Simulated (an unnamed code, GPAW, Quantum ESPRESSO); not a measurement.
# Bands by layer and vacuum level of bilayer T-TaS2, part 2 of 7

How far below the vacuum do the levels of bilayer T-TaS2 lie, and where along the normal do they sit? The plain 1×1 cell leaves out the charge-density wave that the real sheet forms. Spin–orbit coupling is left out of the bands unless a step names it.

unnamed code, Quantum ESPRESSO 7.5 and GPAW 26.7.0; DFT, PBEsol, plane-wave PAW, default files, scalar-relativistic (the session's first sound run).

So far, work function, upper face (eV): step 3 (relaxing the atoms) 5.12.

## Step 4: Layer-resolved bands, DOS and potential

The main run: bands along the zone's path, each state's share in the top and middle regions, the DOS and the planar potential.

input.yaml

```yaml
crystal:
  lattice:
    - [3.3200000003, 0.0, 0.0]
    - [-1.6600000001, 2.8752043408, 0.0]
    - [0.0, 0.0, 24.1450000001]
  atoms:
    - { symbol: S, position: [0.0, 0.0, 0.6819263699] }
    - { symbol: Ta, position: [0.3333333333, 0.6666666667, 0.6183079183] }
    - { symbol: S, position: [0.6666666667, 0.3333333333, 0.5551559243] }
    - { symbol: S, position: [0.3333333333, 0.6666666667, 0.4448440757] }
    - { symbol: Ta, position: [0.6666666667, 0.3333333333, 0.3816920817] }
    - { symbol: S, position: [0.0, 0.0, 0.3180736301] }
kpoints:
  mp_grid: { grid: [12, 12, 1] }
scf:
  occupations: { method: fermi_dirac, width: 0.02 }
  n_extra_bands: 8
hamiltonian:
  xc: pbesol
  pseudopotentials: { kind: paw }
output:
  forces: true
  write_potential: true
  volumetric_format: []
  efg: { contact_densities: true }
  dos:
    projected: true
    de: 0.05
    e_range: [-30, 12]
    method: { smearing: { sigma: 0.12, scheme: gaussian } }
  eigenstates:
    kpoints:
      - [0.33333333, 0.33333333, 0.0]
      - [0.31666667, 0.31666667, 0.0]
      - [0.3, 0.3, 0.0]
      - [0.28333333, 0.28333333, 0.0]
      - [0.26666667, 0.26666667, 0.0]
      - [0.25, 0.25, 0.0]
      # [... 40 more points ...]
      - [0.36666667, 0.26666667, 0.0]
      - [0.35, 0.3, 0.0]
    e_range: [-8.0, 6.0]
    unfold:
      supercell_matrix: [[1, 0, 0], [0, 1, 0], [0, 0, 1]]
      layers:
        axis: 3
        edges: [0.152408, 0.413268, 0.413368, 0.586631, 0.586731, 0.847591]
```

Started as:

```bash
dft run input.yaml --threads 8 --pin off --max-ram 14336MiB --backend cpu --events-out ev --progress --plain --runs-dir out
```

Numbers of over 12 decimals in the logs are rounded to 6 here.

The log of the run:

```text
[...]
Ta: output.efg is read without spin–orbit coupling, which moves field gradients at and beside such atoms by some per cent and up to a factor of two; PAW files take it under magnetization.noncollinear and magnetization.spin_orbit
[...]
Crystal: 6 atoms, lattice volume = 230.480 Å³
Basis set: ecut = 420 eV, 4557 PW (Γ), exchange–correlation on 48×48×324 points (8 copies of the dense FFT grid, shifted against one another)
Bands: 33, of which v1, the nominal top of the filled ones, is band 25 counted from 1 (24 counted from 0)
Symmetry: 12 space group operations
[...]
k-points: 19 of 144
[...]
SCF iter   1: F=—  HF=-23159.050819 eV  |F-HF|=—  |Δ(HF+E_count)|=         —  Δρ=4.49e-3  dr2=9.93e-2  ethr=1.77e-3  ⟨swp⟩=8.8  Hψ=3469  notcnv=0  defer=2
[...]
SCF iter   6: F=-23159.033655 eV  HF=-23159.033655 eV  |F-HF|=8.73e-8  |Δ(HF+E_count)|=   6.43e-7  Δρ=4.28e-6  dr2=3.67e-8  ethr=2.00e-10  ⟨swp⟩=18.8  Hψ=5942  notcnv=0
SCF 1 converged in 6 iterations: F = -23159.033655 eV  dr2 = 3.67e-8
[...]
SCF converged after 6 iterations
Free energy (F): -23159.033655 eV
[...]
Internal energy: -23159.029923 eV  (E = F + TS)
E sigma→0 (E₀):  -23159.031789 eV
Entropy (-TS):   -0.003732 eV (-0.622 meV/atom)
Fermi energy:    2.608198 eV
[...]
--- Forces (eV/Å), atoms counted from 1 ---
  atom   1  S     -0.00000000     0.00000000     0.07378481
  atom   2  Ta     0.00000000     0.00000000     0.14553694
  atom   3  S      0.00000000     0.00000000     0.04275277
  atom   4  S     -0.00000000     0.00000000    -0.04275277
  atom   5  Ta     0.00000000     0.00000000    -0.14553694
  atom   6  S      0.00000000     0.00000000    -0.07378481
  max |Σ_I F_I| component: 1.39e-17 eV/Å
--- PAW observables at the nuclei: V_zz in 10²¹ V/m², potentials from the cell's mean, atoms counted from 1 ---
  atom   1  S  V_zz =    -1.718217   η = 0.0000   by run symmetry: allowed
            electrostatic potential = -1628.460095 V   contact ρ = 19702.609458 e/Å³
  atom   2  Ta V_zz =   -17.401250   η = 0.0000   by run symmetry: allowed
            electrostatic potential = -14479.196664 V   contact ρ = 8144163.018083 e/Å³
  atom   3  S  V_zz =    -0.591795   η = 0.0000   by run symmetry: allowed
            electrostatic potential = -1628.372817 V   contact ρ = 19702.882724 e/Å³
  atom   4  S  V_zz =    -0.591795   η = 0.0000   by run symmetry: allowed
            electrostatic potential = -1628.372817 V   contact ρ = 19702.882724 e/Å³
  atom   5  Ta V_zz =   -17.401250   η = 0.0000   by run symmetry: allowed
            electrostatic potential = -14479.196664 V   contact ρ = 8144163.018083 e/Å³
  atom   6  S  V_zz =    -1.718217   η = 0.0000   by run symmetry: allowed
            electrostatic potential = -1628.460095 V   contact ρ = 19702.609458 e/Å³
--- Band table (eV; the first three rows and the last of 19) ---
  k-point 0: bands = [... 21 lower, 1.9240, 2.0603, 2.0603, 2.7610, 2.7610, 2.7862, 2.7862, 2.8625, ... 4 higher]
  k-point 1: bands = [... 21 lower, 1.2096, 1.4796, 1.6095, 2.7350, 2.8647, 3.2072, 3.2513, 3.2882, ... 4 higher]
  k-point 2: bands = [... 21 lower, 0.9268, 1.0017, 1.0611, 2.4170, 2.6200, 3.7037, 3.8173, 3.9301, ... 4 higher]
  k-point 18: bands = [... 21 lower, -0.9641, -0.4556, -0.4556, 3.9880, 4.1043, 4.1043, 4.3317, 4.3317, ... 4 higher]
```

The job ended after 3.7 s (8 threads of AMD EPYC 7B13 (Zen 3), shared host; peak memory 0.94 GiB; 22 s of CPU time).

Numbers from this step:

| Item | Value |
| --- | --- |
| free energy | -23159.0337 eV |
| energy at zero smearing | -23159.0318 eV |
| smearing term TS | 0.003732 eV |
| Fermi energy | 2.608 eV |
| zero of energy | Fermi level |
| share of occupied states in no projected shell | 0.0116 of the occupied states in the window |
| DOS at the Fermi level | 2.666 states/eV/cell |
| work function, upper face | 5.152 eV |
| work function, lower face | 5.152 eV |

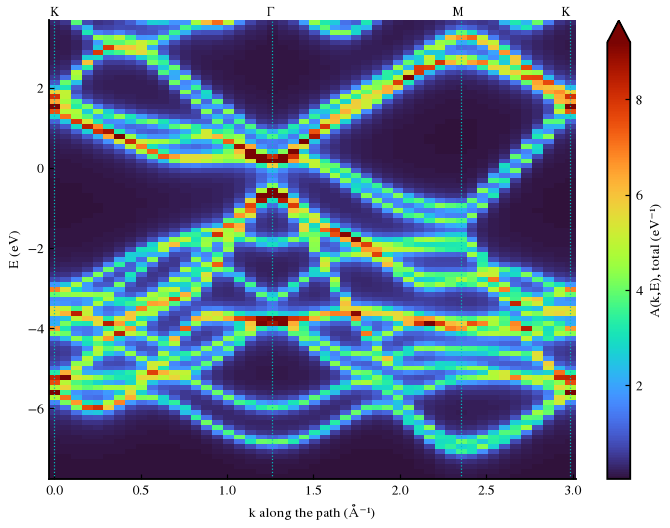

A(k,E), total over k along the path and E. Zero: Fermi level.

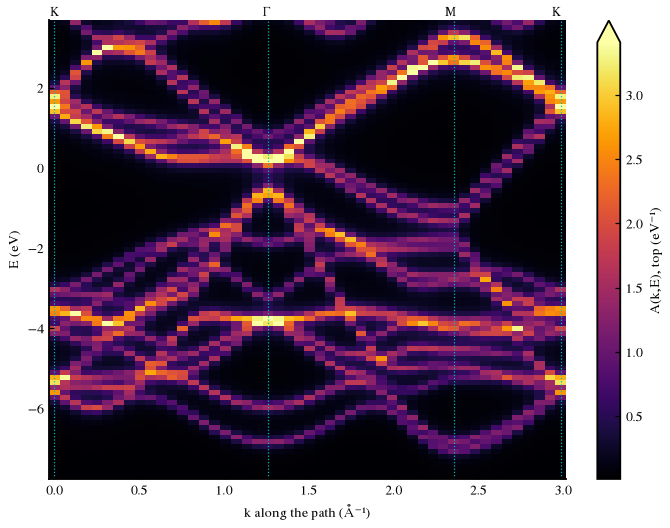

A(k,E), top over k along the path and E. Zero: Fermi level.

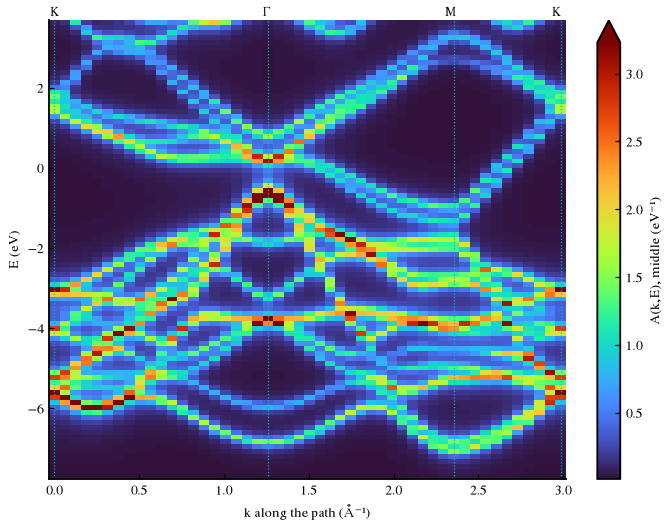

A(k,E), middle over k along the path and E. Zero: Fermi level.

Peaks of A(k,E) at the labelled points: for each region the eleven nearest the zero at most, each over 6 % of that point's highest, and the highest may be left out; weight and spread sum the levels within three half widths or 0.3 eV, so near peaks share levels. Peaks of the spectral function, the first 40 of 81 rows:

| point | weight on | E (eV) | A (1/eV) | weight near the peak | rms spread of levels (eV) |
| --- | --- | --- | --- | --- | --- |
| K | total | -5.62 | 12.2 | 3 | 0.015 |
| K | total | -5.3 | 10.18 | 3 | 0.05 |
| K | total | -4.06 | 8.285 | 2 | 0 |
| K | total | -3.58 | 8.36 | 2 | 0.007 |
| K | total | -3.06 | 8.211 | 2 | 0 |
| K | total | 1.5 | 10.23 | 5 | 0.137 |
| K | total | 1.72 | 9.679 | 5 | 0.157 |
| K | total | 1.9 | 5.704 | 3 | 0.087 |
| K | top | -5.62 | 2.65 | 0.608 | 0.012 |
| K | top | -5.32 | 4.278 | 1.622 | 0.148 |
| K | top | -4.06 | 2.356 | 0.558 | 0 |
| K | top | -3.58 | 3.955 | 0.971 | 0.007 |
| K | top | -3.06 | 1.882 | 0.445 | 0 |
| K | top | 1.5 | 4.239 | 2.031 | 0.135 |
| K | top | 1.72 | 3.994 | 2.073 | 0.156 |
| K | top | 1.9 | 2.287 | 1.225 | 0.087 |
| K | middle | -5.62 | 6.892 | 1.783 | 0.016 |
| K | middle | -5.2 | 3.078 | 0.73 | 0.02 |
| K | middle | -4.06 | 3.569 | 0.883 | 0 |
| K | middle | -3.58 | 0.448 | 0.058 | 0.007 |
| K | middle | -3.06 | 4.442 | 1.109 | 0 |
| K | middle | 1.4 | 1.69 | 0.594 | 0.058 |
| K | middle | 1.48 | 1.773 | 0.936 | 0.145 |
| K | middle | 1.72 | 1.686 | 0.851 | 0.159 |
| K | middle | 1.9 | 1.127 | 0.549 | 0.09 |
| Γ | total | -6.86 | 4.009 | 1 | 0 |
| Γ | total | -5.96 | 4.025 | 1 | 0 |
| Γ | total | -3.82 | 15.07 | 4 | 0.019 |
| Γ | total | -3.22 | 4.308 | 1 | 0 |
| Γ | total | -1.88 | 4.065 | 1 | 0 |
| Γ | total | -0.68 | 10.29 | 4 | 0.068 |
| Γ | total | -0.56 | 10.39 | 4 | 0.068 |
| Γ | total | 0.18 | 17.46 | 5 | 0.037 |
| Γ | total | 0.82 | 4.356 | 1 | 0 |
| Γ | top | -6.86 | 1.281 | 0.319 | 0 |
| Γ | top | -5.96 | 1.603 | 0.399 | 0 |
| Γ | top | -3.82 | 5.466 | 1.452 | 0.019 |
| Γ | top | -3.22 | 1.399 | 0.322 | 0 |
| Γ | top | -1.88 | 1.361 | 0.335 | 0 |
| Γ | top | -0.68 | 2.789 | 1.087 | 0.068 |

The DOS has structure finer than the step of the table below, so its rows give means over 1 eV, whole bins alone (the curve runs from -16.8 to 3.42 eV). Peaks (eV: height): total -13.1: 8.25, -5.2: 6.08, -3.9: 8.78, -2.6: 6.47; S 3p -5.2: 4.18, -4.7: 3.81, -3.9: 5.47, -2.6: 5.28; Ta 5d -3.8: 3.10, 0.2: 2.72, 2.5: 3.70, 3.0: 4.11; S 3s -13.1: 6.59; Ta 6p* -5.2: 0.150, -3.7: 0.142, -2.6: 0.159, 1.6: 0.143.

* holds the states left over by the projection beside any projected weight of its own. DOS against E, zero at the Fermi level; means over each step; values in states/eV/cell:

| E (eV) | total | S 3p | Ta 5d | S 3s | Ta 6p* | Ta 6s |
| --- | --- | --- | --- | --- | --- | --- |
| -16 | 0 | 0 | 0 | 0 | 0 | 0 |
| -15 | 0.348 | 0.00824 | 8.1e-4 | 0.203 | 0.00107 | 0.134 |
| -14 | 1.46 | 0.0546 | 0.0647 | 0.999 | 0.0123 | 0.331 |
| -13 | 5.99 | 0.117 | 0.798 | 4.83 | 0.0555 | 0.179 |
| -12 | 0.195 | 0.00387 | 0.00799 | 0.178 | 0.00271 | 0.00137 |
| -11 | 0 | 0 | 0 | 0 | 0 | 0 |
| -10 | 0 | 0 | 0 | 0 | 0 | 0 |
| -9 | 0 | 0 | 0 | 0 | 0 | 0 |
| -8 | 0 | 0 | 0 | 0 | 0 | 0 |
| -7 | 0.790 | 0.462 | 0.209 | 0.0225 | 0.00836 | 0.0884 |
| -6 | 3.08 | 1.92 | 0.756 | 0.128 | 0.0411 | 0.234 |
| -5 | 5.17 | 3.50 | 1.27 | 0.166 | 0.116 | 0.126 |
| -4 | 6.40 | 3.98 | 2.05 | 0.201 | 0.110 | 0.0609 |
| -3 | 4.56 | 3.46 | 0.780 | 0.168 | 0.116 | 0.0404 |
| -2 | 3.59 | 2.97 | 0.465 | 0.0615 | 0.0828 | 0.0132 |
| -1 | 1.30 | 0.595 | 0.637 | 0.0231 | 0.0347 | 0.0106 |
| 0 | 2.58 | 0.742 | 1.71 | 0.0277 | 0.0811 | 0.0147 |
| 1 | 2.68 | 0.905 | 1.66 | 0.0109 | 0.0888 | 0.0199 |
| 2 | 3.19 | 0.700 | 2.32 | 0.0147 | 0.104 | 0.0492 |

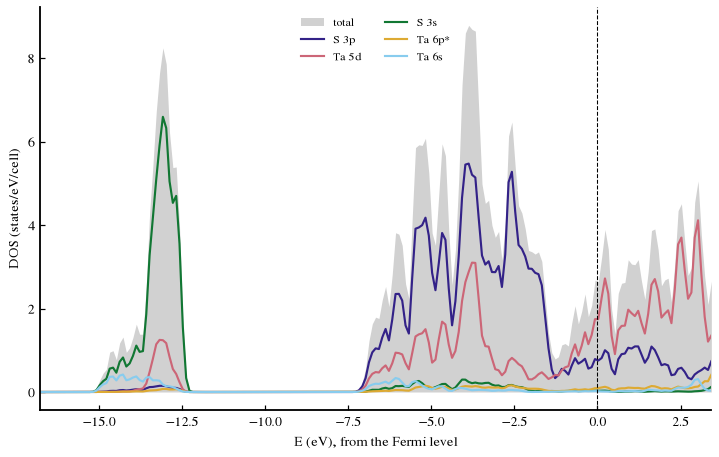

DOS against E.

This run's widths, added to any smearing of the DOS itself: Gaussian 0.3 eV, Lorentzian 0.2 eV. The intensity by binding energy, zero at the Fermi level; values in % of the maximum within 13 eV:

| binding energy (eV) | 21.2 eV | 40.8 eV | 1253.6 eV | 1486.7 eV | 8047.8 eV |
| --- | --- | --- | --- | --- | --- |
| -1 | 1.15 | 1.19 | 0.860 | 0.859 | 0.644 |
| 0 | 23.6 | 25.9 | 16.6 | 17.0 | 13.7 |
| 1 | 22.4 | 23.6 | 16.1 | 16.3 | 12.4 |
| 2 | 31.3 | 25.8 | 24.6 | 22.9 | 12.1 |
| 3 | 41.0 | 36.6 | 33.2 | 31.6 | 19.5 |
| 4 | 89.9 | 89.5 | 68.4 | 67.3 | 47.4 |
| 5 | 53.8 | 51.1 | 41.8 | 40.5 | 27.4 |
| 6 | 36.5 | 35.3 | 29.4 | 28.8 | 21.9 |
| 7 | 9.40 | 9.23 | 7.55 | 7.43 | 5.91 |
| 8 | 0.992 | 1.04 | 0.936 | 0.918 | 0.718 |
| 9 | 0.497 | 0.605 | 0.630 | 0.621 | 0.519 |
| 10 | 0.314 | 0.524 | 0.671 | 0.665 | 0.605 |
| 11 | 0.220 | 0.715 | 1.14 | 1.14 | 1.10 |
| 12 | - | 2.66 | 5.17 | 5.16 | 5.17 |
| 13 | - | 57.3 | 102 | 102 | 102 |
| 14 | - | 8.30 | 20.0 | 20.0 | 22.7 |
| 15 | - | 1.63 | 4.49 | 4.49 | 5.53 |
| 16 | - | 0.358 | 0.670 | 0.668 | 0.706 |

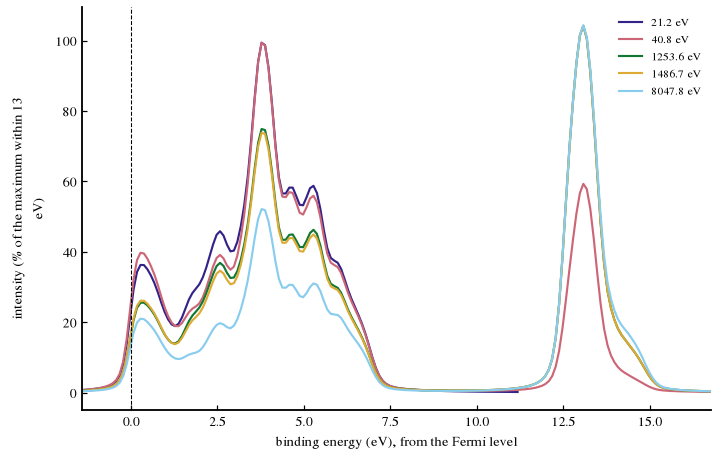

Intensity against binding energy.

Maxima picked by a test of local sharpness, so broad peaks and shoulders can be missing; peaks within 0.45 eV of a curve's cut are left out. Valence peaks, by row:

| photon energy (eV) | binding energy (eV) | height (% of the maximum within 13 eV) | main shell | its share (%) |
| --- | --- | --- | --- | --- |
| 21.2 | 5.25 | 58.92 | Ta 5d | 62.22 |
| 21.2 | 4.65 | 58.6 | Ta 5d | 66.31 |
| 21.2 | 3.8 | 100 | Ta 5d | 71.03 |
| 21.2 | 2.55 | 45.91 | S 3p | 54.4 |
| 21.2 | 0.3 | 36.49 | Ta 5d | 88.69 |
| 40.8 | 13.1 | 59.5 | Ta 5d | 53.42 |
| 40.8 | 5.25 | 56.07 | Ta 5d | 75.59 |
| 40.8 | 4.6 | 57.25 | Ta 5d | 78.99 |
| 40.8 | 3.8 | 100 | Ta 5d | 82.1 |
| 40.8 | 2.55 | 39.17 | Ta 5d | 61.31 |
| 40.8 | 0.3 | 39.92 | Ta 5d | 93.7 |
| 1254 | 13.05 | 104.3 | S 3s | 81.23 |
| 1254 | 5.25 | 46.3 | Ta 5d | 53.33 |
| 1254 | 4.65 | 45.2 | Ta 5d | 57.91 |
| 1254 | 3.8 | 75.37 | Ta 5d | 63.46 |
| 1254 | 2.6 | 36.9 | S 3p | 54.93 |
| 1254 | 0.3 | 25.7 | Ta 5d | 84.77 |
| 1487 | 13.05 | 104.3 | S 3s | 80.44 |
| 1487 | 5.25 | 44.94 | Ta 5d | 57.55 |
| 1487 | 4.65 | 44.19 | Ta 5d | 62.04 |
| 1487 | 3.8 | 74.3 | Ta 5d | 67.43 |
| 1487 | 2.6 | 34.67 | S 3p | 50.1 |
| 1487 | 0.3 | 26.28 | Ta 5d | 86.87 |
| 8048 | 13.05 | 104.4 | S 3s | 81.74 |
| 8048 | 5.3 | 31.13 | Ta 5d | 71.07 |
| 8048 | 4.6 | 30.83 | Ta 5d | 76.8 |
| 8048 | 3.8 | 52.47 | Ta 5d | 81.93 |
| 8048 | 2.6 | 19.76 | Ta 5d | 63.41 |
| 8048 | 0.3 | 21.12 | Ta 5d | 92.76 |

From the Fermi level. The planar mean, electrostatic potential by z:

| z (Å) | planar mean, electrostatic potential (eV) |
| --- | --- |
| 0 | 5.15 |
| 2 | 5.15 |
| 4 | 5.15 |
| 6 | 4.93 |
| 8 | -7.70 |
| 10 | -7.65 |
| 12 | 3.71 |
| 14 | -7.40 |
| 16 | -7.44 |
| 18 | 4.80 |
| 20 | 5.15 |
| 22 | 5.15 |

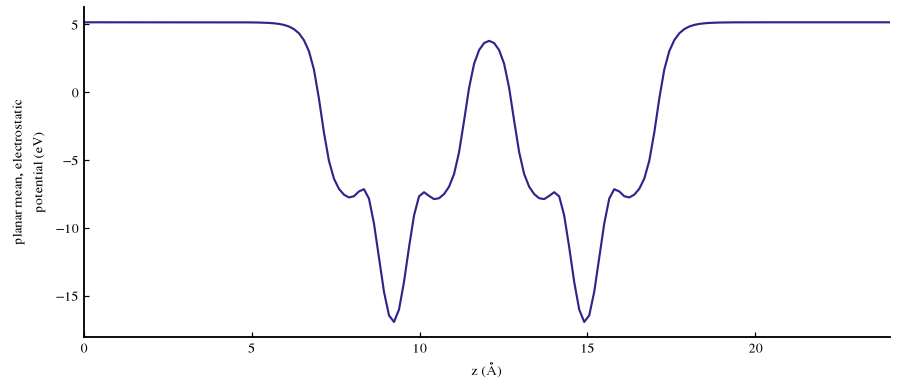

Planar mean, electrostatic potential against z.

The intensity has structure finer than the step of the table below, so its rows give means over 1 eV, whole bins alone (the curve runs from -16.8 to 1.43 eV). Peaks (eV: height): S K-beta -3.8: 100.0; S K-beta, E along x -3.8: 101; S K-beta, E along y -3.8: 101; S K-beta, E along z -2.8: 106; S L2,3 -13.1: 99.7.

Shapes are the site's partial DOS without matrix elements, which overweights lines from ligand s bands. The intensity by emission energy less the core level's binding energy, zero at the Fermi level; means over each step; values in % of the unpolarised maximum:

| emission energy less the core level's binding energy (eV) | S K-beta | S K-beta, E along x | S K-beta, E along y | S K-beta, E along z | S L2,3 | Ta L-beta5 |
| --- | --- | --- | --- | --- | --- | --- |
| -16 | 0.422 | 0.398 | 0.398 | 0.471 | 0.305 | 12.6 |
| -15 | 0.839 | 0.729 | 0.729 | 1.06 | 5.70 | 17.1 |
| -14 | 1.95 | 1.73 | 1.73 | 2.40 | 31.6 | 22.4 |
| -13 | 2.64 | 2.18 | 2.18 | 3.55 | 85.1 | 25.7 |
| -12 | 1.40 | 1.20 | 1.20 | 1.80 | 16.0 | 25.7 |
| -11 | 1.14 | 1.12 | 1.12 | 1.19 | 0.389 | 25.1 |
| -10 | 1.52 | 1.52 | 1.52 | 1.51 | 0.141 | 27.0 |
| -9 | 2.40 | 2.44 | 2.44 | 2.31 | 0.0828 | 32.7 |
| -8 | 5.23 | 5.49 | 5.49 | 4.72 | 0.0758 | 43.3 |
| -7 | 20.5 | 21.9 | 21.9 | 17.8 | 0.710 | 59.2 |
| -6 | 54.2 | 55.5 | 55.5 | 51.7 | 2.84 | 77.7 |
| -5 | 81.8 | 83.1 | 83.1 | 79.2 | 3.56 | 93.3 |
| -4 | 95.9 | 96.2 | 96.2 | 95.3 | 4.44 | 99.4 |
| -3 | 92.0 | 87.0 | 87.0 | 102 | 3.70 | 93.8 |
| -2 | 70.1 | 66.5 | 66.5 | 77.2 | 1.52 | 81.8 |
| -1 | 29.6 | 28.6 | 28.6 | 31.4 | 0.577 | 68.8 |
| 0 | 12.8 | 11.7 | 11.7 | 14.7 | 0.341 | 55.0 |

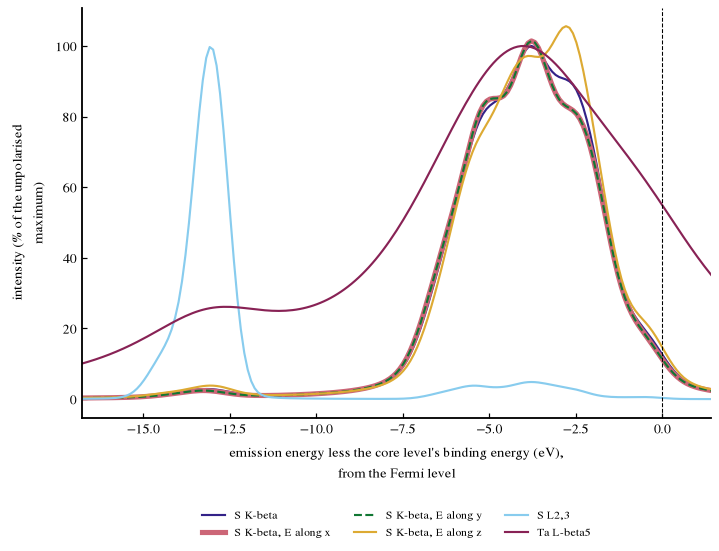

Intensity against emission energy less the core level's binding energy.

The spectra weight each projected shell by its atomic cross section (Dirac–Hartree–Slater) and angular factor, for unpolarised light with the analyser at 54.7° from the beam. Broadening, on top of any smearing of the DOS itself: a Gaussian of 0.3 eV and a Lorentzian of 0.2 eV plus 0 times the binding energy (full widths), Fermi edge at 20 K. Each atom is damped by exp[−depth/(λ cos θ)], θ = 0° from the normal, λ from the universal curve. The files freeze Ta 4f, so the spectra stop above those lines. Curves are cut 10 eV under the photon energy, above any shell that the free atom's threshold puts out of reach, or at the lower edge of the window: 11.2 eV at 21.2 eV, 16.8 eV at 40.8 eV, 16.8 eV at 1253.6 eV, 16.8 eV at 1486.7 eV and 16.8 eV at 8047.8 eV. A star in tables and legends marks shells that hold the states left over by the projection (1.2 % of the filled ones), a stand-in for orbitals that the files don't project on. Dipole terms alone, which is rough above 3 keV; no background, satellites or final-state effects.

Share of each shell in the spectrum's area (%), by photon energy:

| shell | 21.2 eV | 40.8 eV | 1253.6 eV | 1486.7 eV | 8047.8 eV |
| --- | --- | --- | --- | --- | --- |
| S 3s | 0.0 | 10.4 | 32.3 | 32.6 | 40.8 |
| S 3p | 34.5 | 16.8 | 24.1 | 21.0 | 5.7 |
| Ta 6s | 0.0 | 0.1 | 1.2 | 1.3 | 5.3 |
| Ta 5d | 65.3 | 72.5 | 42.1 | 44.9 | 47.4 |

Cross sections used, in Mb an electron:

| shell | 21.2 eV | 40.8 eV | 1253.6 eV | 1486.7 eV | 8047.8 eV |
| --- | --- | --- | --- | --- | --- |
| S 3s | - | 0.21 | 0.0014 | 9.8e-4 | 1.5e-5 |
| S 3p | 1.1 | 0.14 | 4.3e-4 | 2.5e-4 | 8.4e-7 |
| Ta 6s | 0.025 | 0.013 | 3.0e-4 | 2.3e-4 | 1.1e-5 |
| Ta 5d | 5.2 | 1.4 | 0.0017 | 0.0012 | 1.6e-5 |

(Part 2 of 7 ends here.)

[Logs are printed without paths, hosts, clocks, repeated set-up lines and the standing remarks that a program may print on its own settings, such as how far it seeks lower states.]

[Hosts, paths, dates, database ids (printed as entryN), source tags and the programs' standing remarks are cut or masked in the printed files.]

[Maps of the electrostatic potential energy from the unnamed code leave out the sawtooth potential of an applied field or a dipole correction, so their vacuum need not be flat; work functions include it.]
